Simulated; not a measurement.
System: Ru.

The calculation's input:

```
crystal:
  lattice:
    - [2.7273, 0.0, 0.0]
    - [-1.36365, 2.3619110838, 0.0]
    - [0.0, 0.0, 3.9462]
  atoms:
    - { symbol: Ru, position: [0.3333333333, 0.6666666667, 0.25] }
    - { symbol: Ru, position: [0.6666666667, 0.3333333333, 0.75] }
basis:
  ecutwfc: 420
kpoints:
  mp_grid: { grid: [18, 18, 10] }
hamiltonian:
  xc: pbesol
  pseudopotentials: { kind: paw, paw: { folder: soft_1 } }
scf:
  occupations: { method: gaussian, width: 0.15 }
output:
  forces: true
  stress: true
  eigenvalues: true
  write_density: true
  write_potential: true
  elf: true
  volumetric_format: npy
```

Command:

```sh
dft run input.yaml --threads 1 --pin off --max-ram 2048MiB --backend cpu --events-out ev --progress --plain --runs-dir out
```

Below, planes, directions and counts refer to the conventional cell (a = 2.73 Å, b = 2.73 Å, c = 3.95 Å, α = 90.00°, β = 90.00°, γ = 120.00°).

Space group P6₃/mmc; computed pressure about 23 GPa in this cell; computed without spin polarisation; PAW files of the earlier set (soft_1).

The calculation used an electronic-structure code, DFT PBEsol, scalar-relativistic, plane waves, PAW.

### Predict the valence pseudo-density and electron localisation function between the atoms.

Ru–Ru (2.73 Å): the density is about 0.38 e/Å³ at the midpoint; the ELF is about 0.30 at the midpoint.

### Does the calculation give a band gap?

It is metallic or semimetallic at this level of theory: no gap opens.

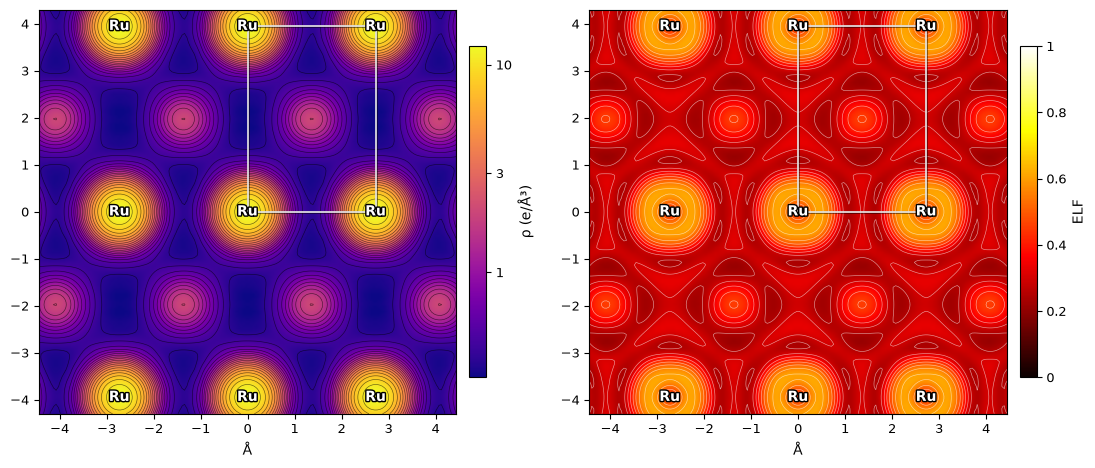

Computed valence pseudo-density and electron localisation function on the (010) plane of the conventional cell, in this order. Atoms just off the plane (Ru, 0.8 Å away) can leave unmarked features too.

In a PAW calculation such maps are meaningful between the atoms, not at the nuclei.

Timing: the PBEsol single point behind this (2 atoms in its input) took 2.4 s of wall time on one thread of AMD EPYC 9R45 (Zen 5), with a peak memory of 0.42 GiB. The host was shared, so the time is rough. The program was a development build.
